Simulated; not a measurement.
# Phonon-limited resistivity of Ti (P6_3/mmc), part 2 of 3

Question: is the lattice of Ti (P6_3/mmc) stable, and if so, what are its coupling constant and resistivity?

DFT PBE, scalar-relativistic, plane waves, PAW; PAW set soft_1.

So far. Step 3 (Relaxing cell and atoms): The largest force is now zero by symmetry and the largest stress component 0.013 GPa. Step 4 (Relaxing tightly for phonons): The largest force is now zero by symmetry and the largest stress component 0.0049 GPa, small enough for phonons. The relaxed cell has a = 2.938, c = 4.653 Å (conventional setting).

**5. Coupling and resistivity: q 3×3×2, k 9×9×6, scattering 12×12×8**

Phonons, couplings and the Boltzmann equation in one run.

File input.yaml:

```yaml
crystal:
  lattice:
    - [2.9375799371, 0.0, 0.0]
    - [-1.4687899685, 2.5440188512, 0.0]
    - [0.0, 0.0, 4.6525729284]
  atoms:
    - { symbol: Ti, position: [0.3333333333, 0.6666666667, 0.25] }
    - { symbol: Ti, position: [0.6666666667, 0.3333333333, 0.75] }
kpoints:
  mp_grid: { grid: [9, 9, 6] }
hamiltonian:
  xc: pbe
  pseudopotentials: { kind: paw, paw: { folder: soft_1 } }
scf:
  occupations: { method: methfessel_paxton, width: 0.2 }
output:
  eigenvalues: true
phonons:
  method: dfpt
  qmesh: [3, 3, 2]
  temperatures: { t_max: 1000, t_step: 50 }
  qpath:
    path:
      - [[0.0, 0.0, 0.0], [0.5, 0.0, 0.0], [0.33333333, 0.33333333, 0.0], [0.0, 0.0, 0.0], [0.0, 0.0, 0.5], [0.5, 0.0, 0.5], [0.33333333, 0.33333333, 0.5], [0.0, 0.0, 0.5]]
      - [[0.5, 0.0, 0.5], [0.5, 0.0, 0.0]]
    npoints: 6
  electrical_resistivity:
    mesh: [12, 12, 8]
    temperatures: [20.0, 50.0, 80.0, 100.0, 150.0, 200.0, 273.0, 300.0, 400.0, 500.0, 600.0, 800.0]
  superconductivity: { mesh: [12, 12, 8] }
```

The run is started by

```sh
dft run input.yaml --threads 16 --pin off --max-ram 92160MiB --backend cuda --events-out ev --progress --plain --runs-dir out --max-vram 78GiB
```

Numbers of over 12 decimals in the logs are rounded to 6 here.

The log of the run:

```text
[...]
Crystal: 2 atoms, lattice volume = 34.770 Å³
Basis set: ecut = 420 eV, 687 PW (Γ), exchange–correlation on 40×40×64 points (8 copies of the dense FFT grid, shifted against one another)
Bands: 16, of which v1, the nominal top of the filled ones, is band 12 counted from 1 (11 counted from 0)
Symmetry: 24 space group operations
k-points: 48 of 486
[...]
SCF iter   1: F=—  HF=-4999.734177 eV  |F-HF|=—  |Δ(HF+E_count)|=         —  Δρ=5.90e-2  dr2=1.27e0  ethr=3.10e-3  ⟨swp⟩=4.5  Hψ=6252  notcnv=0
automatic band count: the SCF goes on with 20 bands, as 16 were too few: they end inside the smearing window of the response
[...]
SCF iter   2: F=—  HF=-4999.472735 eV  |F-HF|=—  |Δ(HF+E_count)|=   2.61e-1  S|Δr|=    0.00e0  Δρ=3.44e-2  dr2=4.53e-1  ethr=3.10e-3  ⟨swp⟩=2.0  Hψ=1660  notcnv=0  defer=24
[...]
SCF iter   8: F=-4999.338646 eV  HF=-4999.338646 eV  |F-HF|=0.00e0  |Δ(HF+E_count)|=  2.27e-11  S|Δr|=    0.00e0  Δρ=5.70e-8  dr2=3.48e-13  ethr=1.00e-12  ⟨swp⟩=7.0  Hψ=3650  notcnv=0
SCF 1 converged in 8 iterations: F = -4999.338646 eV  dr2 = 3.48e-13
[...]
NSCF: frozen V_eff on 48 k-points, pencils in batches of 32, up to order 80
[...]
NSCF: frozen V_eff on 48 k-points
[...]
DFPT response loops at q = (0, 0, 0) (fractional): preconditioner auto → Kerker (q_TF=auto, 2.565 Å⁻¹) (partly filled bands, converged f_vac=0.000); β = 1.00, the filter's whole step (`scf.mixing.beta` (0.50) is not read by the response loops under this deck's `scf.mixing.preconditioner`; to damp them name `kerker` or `kerker_dos`, under which they read `scf.mixing.beta`, and type it under 1.00, their step now; both keys bind the ground state too); Anderson in place of MSR1; while a model of the screening serves, it and β = 1 on shorter waves in the place of filter and β
[...]
Bands: 20, of which v1, the nominal top of the filled ones, is band 12 counted from 1 (11 counted from 0)
[...]
SCF iter   1: F=—  HF=-4999.734177 eV  |F-HF|=—  |Δ(HF+E_count)|=         —  Δρ=5.90e-2  dr2=1.27e0  ethr=3.10e-3  ⟨swp⟩=4.5  Hψ=3452  notcnv=0
[...]
SCF iter   3: F=—  HF=-4999.338340 eV  |F-HF|=—  |Δ(HF+E_count)|=   1.34e-1  S|Δr|=    0.00e0  Δρ=1.49e-3  dr2=4.50e-4  ethr=1.89e-3  ⟨swp⟩=2.6  Hψ=1660  notcnv=0  defer=24
[...]
SCF 2 converged in 8 iterations: F = -4999.338646 eV  dr2 = 3.41e-13
[...]
SCF converged after 8 iterations
[...]
mean free path at 50 K (of a tensor a third of its trace): 84.0 nm by what each carries, 55.5 by the Fermi surface alone
  Hall coefficient in a weak field at 50 K (a third of the trace): 2.536e-10 m³/C (as a tensor it moves by 40.4 % between the two finest meshes); by each state's relaxation time: 1.602e-10 m³/C; by a constant relaxation time: -2.493e-11 m³/C
[...]
the resistivity times a path that all electrons share, by the Fermi surface of the deck's mesh alone (a third of the trace): 1.157e-15 Ω·m²
  not converged in the mesh (λ; λ_tr; the resistivity at 20 K by 182.11 %; the resistivity at 50 K by 39.09 %; the resistivity at 80 K by 27.00 %; the resistivity at 100 K by 26.09 %; the resistivity at 150 K by 24.99 %; the resistivity at 200 K by 24.14 %; the resistivity at 273 K by 23.14 %; the resistivity at 300 K by 22.82 %; the resistivity at 400 K by 21.64 %; the resistivity at 500 K by 20.42 %; the resistivit [...]
  vibrations of 18 cells: unjudged by the run; compare a larger repeat
  the changes of the potential over all sites missed a rigid shift's by 0.00 % (the site terms' by 0.00 %)
  at the force constants' own smearing the fine mesh and the k-points of their solves give squared frequencies that differ by 55.5 % of the larger at the most, at (0.3333, 0.3333, -0.5)
--- Superconductivity: potentials and phonons of a 3×3×2 supercell ---
           mesh         λ    ħω_log (meV)  μ* declared at (meV)
        12×12×8    0.5713          15.886               19.409
          6×6×4    0.6686          13.505               18.269
  λ by the species' shares of the modes' patterns: Ti 0.5713
  with the Fermi level up to 35.1 meV (the hardest mode) off, states and modes as they are: density of states 0.8424 to 1.0586 /eV of one spin and cell, λ 0.5208 to 0.6753
  transition temperature on the deck's mesh (K), isotropic and anisotropic, restricted to the Fermi surface (FSR) and over the full bandwidth (FBW), and the last with the density of states resolved in a narrower window:
        μ*   McMillan   Allen–Dynes      iso. FSR      iso. FBW    aniso. FSR    aniso. FBW  narrow window
      0.08      4.504         4.643         4.262         4.271         4.573         4.614          4.611
      0.10      3.617         3.718         3.318         3.323         3.648         3.678          3.673
      0.12      2.822         2.894         2.509         2.515         2.854         2.878          2.871
      0.13      2.460         2.521         2.155         2.162         2.505         2.528          2.519
      0.14      2.125         2.175         1.833         1.843         2.187         2.210          2.200
      0.16      1.532         1.565         1.286         1.301         1.642         1.666          1.653
      0.20      0.668         0.680         0.540         0.561         0.877         0.902          0.886
  isotope coefficients −∂ln Tc/∂ln M under μ* = 0.13, the force constants as they are, of the isotropic transitions restricted to the Fermi surface and over the full bandwidth: Ti 0.367 and 0.369
  gaps at the Fermi level over the full bandwidth under μ* = 0.1, 0.919 K: 0.303 to 0.740 meV
[...]
not converged in the mesh (λ, the transition temperature): between neighbouring meshes, the two finest first, λ moves by 17.02 % and the anisotropic transition temperature over the full bandwidth at μ* = 0.13 by 61.98 %; converged means that the two finest part by at most 2.00 % and 5.00 %
  vibrations of 18 cells: unjudged by the run; compare a larger repeat
[...]
```

Wall time 28 s (1 × NVIDIA GB200 with 16 threads of Arm Neoverse V2, shared host); peak memory 2.1 GiB; 4 min of CPU time.

Numbers from this step:

| Quantity | Value |
| --- | --- |
| zero-point energy | 0.06889 eV/cell |
| share of imaginary modes in the plain interpolation between solved wavevectors | 0 |
| highest frequency, solved or plainly interpolated | 286.8 cm⁻¹ |
| Debye temperature (second moment) | 360 K |
| resistivity at 300 K | 48.73 μΩ cm, mean of the axes |
| coupling constant λ | 0.5713 |
| density of states at the Fermi level | 0.9066 states/eV a spin and cell |
| log mean phonon energy ħω_log | 15.89 meV |
| transport coupling constant λ_tr | 0.6149, 0.6149, 0.6639 (xx, yy, zz) |
| Drude plasma energy | 3.893, 3.893, 3.785 eV (xx, yy, zz) |
| resistivity times mean free path | 12.15, 12.15, 10.41 × 10⁻¹⁶ Ω m² (xx, yy, zz) |
| second-moment phonon energy ħω₂ | 19.41 meV |
| coupling λ by branch | 0.193, 0.135, 0.0605, 0.067, 0.0571, 0.0591 (branches by rank of frequency) |

The Eliashberg function α²F has structure finer than the step of the table below, so its rows give means over 2 meV, whole bins alone (the curve runs from 0.137 to 35.0 meV). Peaks (meV: height): α²F 13.6: 0.405, 22.1: 0.248, 24.0: 0.306, 27.6: 0.261, 29.0: 0.403, 32.3: 0.22; α²F tr 13.6: 0.525, 24.0: 0.281, 29.0: 0.381, 32.3: 0.246.

Table of Eliashberg function α²F by phonon energy; means over each step:

```tsv
phonon energy (meV)	α²F	α²F tr
2	1.7e-4	4.3e-5
4	0.00281	0.00121
6	0.0275	0.0289
8	0.0730	0.0881
10	0.109	0.138
12	0.164	0.212
14	0.325	0.400
16	0.195	0.214
18	0.168	0.166
20	0.141	0.135
22	0.188	0.196
24	0.287	0.268
26	0.225	0.227
28	0.240	0.250
30	0.241	0.242
32	0.175	0.184
34	0.0313	0.0320
```

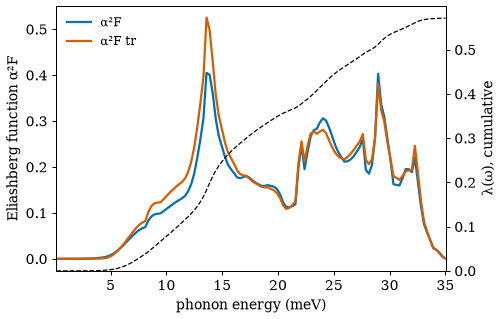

Eliashberg function α²F against phonon energy. The dashed line is the running λ.

The run reports squared frequencies that differ by up to 56 % between the solve mesh and the fine mesh. By its own test the run is not converged in the mesh. λ = 0.571 and 48.7 μΩ cm at 300 K. The run's own test puts 23 % between its two finest meshes on the component of the resistivity at 300 K that moves most, so it is not converged. By the run's own test λ moves by 17 % between its two finest scattering meshes.

**6. Resistivity: q 3×3×2, k 12×12×6, scattering 18×18×8**

The next rung changes the k mesh of the density and its response; the scattering mesh, which samples the Fermi surface.

input.yaml: that of step 5 with these lines changed.

```diff
@@ -9,3 +9,3 @@
 kpoints:
-  mp_grid: { grid: [9, 9, 6] }
+  mp_grid: { grid: [12, 12, 6] }
 hamiltonian:
@@ -27,4 +27,4 @@
   electrical_resistivity:
-    mesh: [12, 12, 8]
+    mesh: [18, 18, 8]
     temperatures: [20.0, 50.0, 80.0, 100.0, 150.0, 200.0, 273.0, 300.0, 400.0, 500.0, 600.0, 800.0]
-  superconductivity: { mesh: [12, 12, 8] }
+  superconductivity: { mesh: [18, 18, 8] }
```

The log of the run:

```text
[...]
Crystal: 2 atoms, lattice volume = 34.770 Å³
Basis set: ecut = 420 eV, 687 PW (Γ), exchange–correlation on 40×40×64 points (8 copies of the dense FFT grid, shifted against one another)
Bands: 16, of which v1, the nominal top of the filled ones, is band 12 counted from 1 (11 counted from 0)
Symmetry: 24 space group operations
k-points: 76 of 864
[...]
0.12      2.643         2.708         2.350         2.351         2.663         2.685          2.677
      0.13      2.291         2.345         2.006         2.010         2.323         2.345          2.335
      0.14      1.965         2.009         1.696         1.702         2.014         2.037          2.025
      0.16      1.395         1.424         1.172         1.184         1.487         1.511          1.498
      0.20      0.580         0.591         0.471         0.489         0.760         0.785          0.769
[...]
vibrations of 18 cells: unjudged by the run; compare a larger repeat
[...]
[key lines of the parts left out:]
SCF converged after 8 iterations
```

The job ended after 40 s (1 × NVIDIA GB200 with 16 threads; peak memory 2.8 GiB).

This step gave:

- zero-point energy: 0.06686 eV/cell
- highest frequency, solved or plainly interpolated: 281.6 cm⁻¹
- Debye temperature (second moment): 351 K
- resistivity at 300 K: 48.44 μΩ cm, mean of the axes
- coupling constant λ: 0.5592
- density of states at the Fermi level: 0.9017 states/eV a spin and cell
- log mean phonon energy ħω_log: 16.15 meV
- transport coupling constant λ_tr: 0.6056, 0.6056, 0.6489 (xx, yy, zz)
- Drude plasma energy: 3.803, 3.803, 3.796 eV (xx, yy, zz)
- resistivity times mean free path: 12.46, 12.46, 10.52 × 10⁻¹⁶ Ω m² (xx, yy, zz)
- second-moment phonon energy ħω₂: 19.57 meV
- coupling λ by branch: 0.186, 0.13, 0.0592, 0.0656, 0.0596, 0.0592 (branches by rank of frequency)

The run reports squared frequencies that differ by up to 66 % between the solve mesh and the fine mesh. By its own test the run is not converged in the mesh. λ = 0.559 and 48.4 μΩ cm at 300 K, against 0.571 and 48.7 in the run with q 3×3×2, k 9×9×6, scattering 12×12×8 (-2.1 % and -0.6 %). By the run's own test λ moves by 15 % between its two finest scattering meshes.

**7. Resistivity: q 6×6×3, k 12×12×9, scattering 24×24×12**

The next rung changes the q mesh, which sets the reach of the force constants and couplings; the k mesh of the density and its response; the scattering mesh, which samples the Fermi surface.

input.yaml, the sections that differ from step 6:

```yaml
kpoints:
  mp_grid: { grid: [12, 12, 9] }
phonons:
  method: dfpt
  qmesh: [6, 6, 3]
  temperatures: { t_max: 1000, t_step: 50 }
  qpath:
    path:
      - [[0.0, 0.0, 0.0], [0.5, 0.0, 0.0], [0.33333333, 0.33333333, 0.0], [0.0, 0.0, 0.0], [0.0, 0.0, 0.5], [0.5, 0.0, 0.5], [0.33333333, 0.33333333, 0.5], [0.0, 0.0, 0.5]]
      - [[0.5, 0.0, 0.5], [0.5, 0.0, 0.0]]
    npoints: 6
  electrical_resistivity:
    mesh: [24, 24, 12]
    temperatures: [20.0, 50.0, 80.0, 100.0, 150.0, 200.0, 273.0, 300.0, 400.0, 500.0, 600.0, 800.0]
  superconductivity: { mesh: [24, 24, 12] }
# crystal, hamiltonian, scf, output: as in step 6
```

The log of the run:

```text
[...]
Crystal: 2 atoms, lattice volume = 34.770 Å³
Basis set: ecut = 420 eV, 687 PW (Γ), exchange–correlation on 40×40×64 points (8 copies of the dense FFT grid, shifted against one another)
Bands: 16, of which v1, the nominal top of the filled ones, is band 12 counted from 1 (11 counted from 0)
Symmetry: 24 space group operations
k-points: 95 of 1296
[...]
0.12      2.515         2.575         2.235         2.235         2.515         2.539          2.529
      0.13      2.171         2.220         1.900         1.903         2.180         2.205          2.193
      0.14      1.853         1.894         1.598         1.605         1.878         1.903          1.890
      0.16      1.300         1.326         1.092         1.104         1.365         1.391          1.376
      0.20      0.523         0.532         0.426         0.443         0.664         0.691          0.673
[...]
vibrations of 108 cells: unjudged by the run; compare a larger repeat
[...]
[key lines of the parts left out:]
SCF converged after 8 iterations
```

It took 1.7 min on 1 × NVIDIA GB200 with 16 threads; peak memory 7.4 GiB; 14 min of CPU time.

This step gave:

```
zero-point energy                                 : 0.06723 eV/cell
highest frequency, solved or plainly interpolated : 281.9 cm⁻¹
resistivity at 300 K                              : 47.96 μΩ cm, mean of the axes
coupling constant λ                               : 0.5509
density of states at the Fermi level              : 0.899 states/eV a spin and cell
log mean phonon energy ħω_log                     : 16.28 meV
transport coupling constant λ_tr                  : 0.5991, 0.5991, 0.6461 (xx, yy, zz)
Drude plasma energy                               : 3.797, 3.797, 3.84 eV (xx, yy, zz)
resistivity times mean free path                  : 12.51, 12.51, 10.34 × 10⁻¹⁶ Ω m² (xx, yy, zz)
second-moment phonon energy ħω₂                   : 19.64 meV
coupling λ by branch                              : 0.187, 0.122, 0.0564, 0.0677, 0.0593, 0.0581 (branches by rank of frequency)
```

Resistivity, by row:

```tsv
T (K)	ρ_xx (μΩ cm)	ρ_yy	ρ_zz	ρ by Ziman's lowest order, mean	ρ by relaxation times, mean	within 2 % of the coarser mesh
20	0.04762	0.04762	0.03404	0.1965	0.06177	no
50	2.097	2.097	1.789	3.169	1.875	no
80	6.928	6.928	6.688	8.327	6.181	no
100	10.72	10.72	10.66	12.16	9.605	no
150	20.36	20.36	20.7	21.87	18.37	no
200	29.67	29.67	30.29	31.46	26.84	yes
273	42.85	42.85	43.69	45.44	38.82	yes
300	47.66	47.66	48.55	50.67	43.18	yes
400	65.41	65.41	66.33	70.63	59.24	yes
500	83.19	83.19	83.93	91.57	75.26	yes
600	101	101	101.5	113.4	91.3	yes
800	136.8	136.8	136.5	158.6	123.5	no
```

By its own test the run is not converged in the mesh. λ = 0.551 and 48.0 μΩ cm at 300 K, against 0.559 and 48.4 in the run with q 3×3×2, k 12×12×6, scattering 18×18×8 (-1.5 % and -1.0 %).

**8. Coupling and resistivity: q 6×6×3, k 18×18×12, scattering 30×30×16**

The next rung changes the k mesh of the density and its response; the scattering mesh, which samples the Fermi surface.

input.yaml: that of step 7 with these lines changed.

```diff
@@ -9,3 +9,3 @@
 kpoints:
-  mp_grid: { grid: [12, 12, 9] }
+  mp_grid: { grid: [18, 18, 12] }
 hamiltonian:
@@ -27,4 +27,4 @@
   electrical_resistivity:
-    mesh: [24, 24, 12]
+    mesh: [30, 30, 16]
     temperatures: [20.0, 50.0, 80.0, 100.0, 150.0, 200.0, 273.0, 300.0, 400.0, 500.0, 600.0, 800.0]
-  superconductivity: { mesh: [24, 24, 12] }
+  superconductivity: { mesh: [30, 30, 16] }
```

The log of the run:

```text
[...]
Crystal: 2 atoms, lattice volume = 34.770 Å³
Basis set: ecut = 420 eV, 687 PW (Γ), exchange–correlation on 40×40×64 points (8 copies of the dense FFT grid, shifted against one another)
Bands: 16, of which v1, the nominal top of the filled ones, is band 12 counted from 1 (11 counted from 0)
Symmetry: 24 space group operations
k-points: 259 of 3888
[...]
0.12      2.510         2.570         2.229         2.234         2.504         2.535          2.524
      0.13      2.165         2.215         1.895         1.902         2.170         2.200          2.188
      0.14      1.848         1.888         1.593         1.603         1.867         1.897          1.884
      0.16      1.296         1.322         1.088         1.101         1.354         1.384          1.368
      0.20      0.520         0.529         0.423         0.440         0.654         0.683          0.665
[...]
vibrations of 108 cells: unjudged by the run; compare a larger repeat
[...]
[key lines of the parts left out:]
SCF converged after 8 iterations
```

Run time: 2.6 min. Hardware: 1 × NVIDIA GB200 with 16 threads; peak memory 17 GiB.

This step gave:

| Quantity | Value |
| --- | --- |
| zero-point energy | 0.06739 eV/cell |
| highest frequency, solved or plainly interpolated | 283.1 cm⁻¹ |
| Debye temperature (second moment) | 352 K |
| resistivity at 300 K | 47.93 μΩ cm, mean of the axes |
| coupling constant λ | 0.5505 |
| density of states at the Fermi level | 0.8991 states/eV a spin and cell |
| log mean phonon energy ħω_log | 16.3 meV |
| transport coupling constant λ_tr | 0.6005, 0.6005, 0.6468 (xx, yy, zz) |
| Drude plasma energy | 3.78, 3.78, 3.876 eV (xx, yy, zz) |
| resistivity times mean free path | 12.7, 12.7, 10.11 × 10⁻¹⁶ Ω m² (xx, yy, zz) |
| second-moment phonon energy ħω₂ | 19.68 meV |
| coupling λ by branch | 0.187, 0.121, 0.0565, 0.0688, 0.0594, 0.0582 (branches by rank of frequency) |

Phonon-limited, linearised Boltzmann equation on a 30x30x16 mesh. Resistivity against temperature; values in μΩ cm:

```tsv
temperature (K)	along x	along z
20	0.0467	0.0322
50	2.11	1.77
80	6.99	6.6
100	10.8	10.5
150	20.5	20.4
200	29.9	29.8
273	43.1	43.1
300	48.0	47.9
400	65.8	65.5
500	83.6	83.0
600	102	100
800	137	135
```

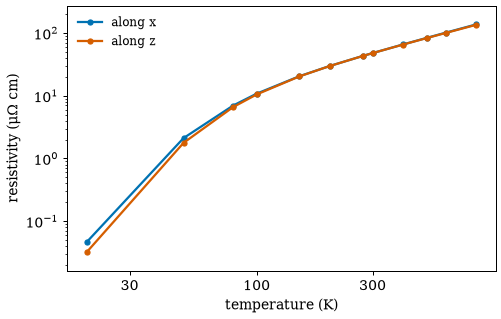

Resistivity, plotted against temperature.

By its own test the run is not converged in the mesh. λ = 0.550 and 47.9 μΩ cm at 300 K, against 0.551 and 48.0 in the run with q 6×6×3, k 12×12×9, scattering 24×24×12 (-0.1 % and -0.1 %).

(Continued in part 3 of 3.)

[Logs are printed without paths, hosts, clocks, repeated set-up lines and the standing remarks that a program may print on its own settings, such as how far it seeks lower states.]

[Hosts, paths, dates, database ids (printed as entryN), source tags and the programs' standing remarks are cut or masked in the printed files.]
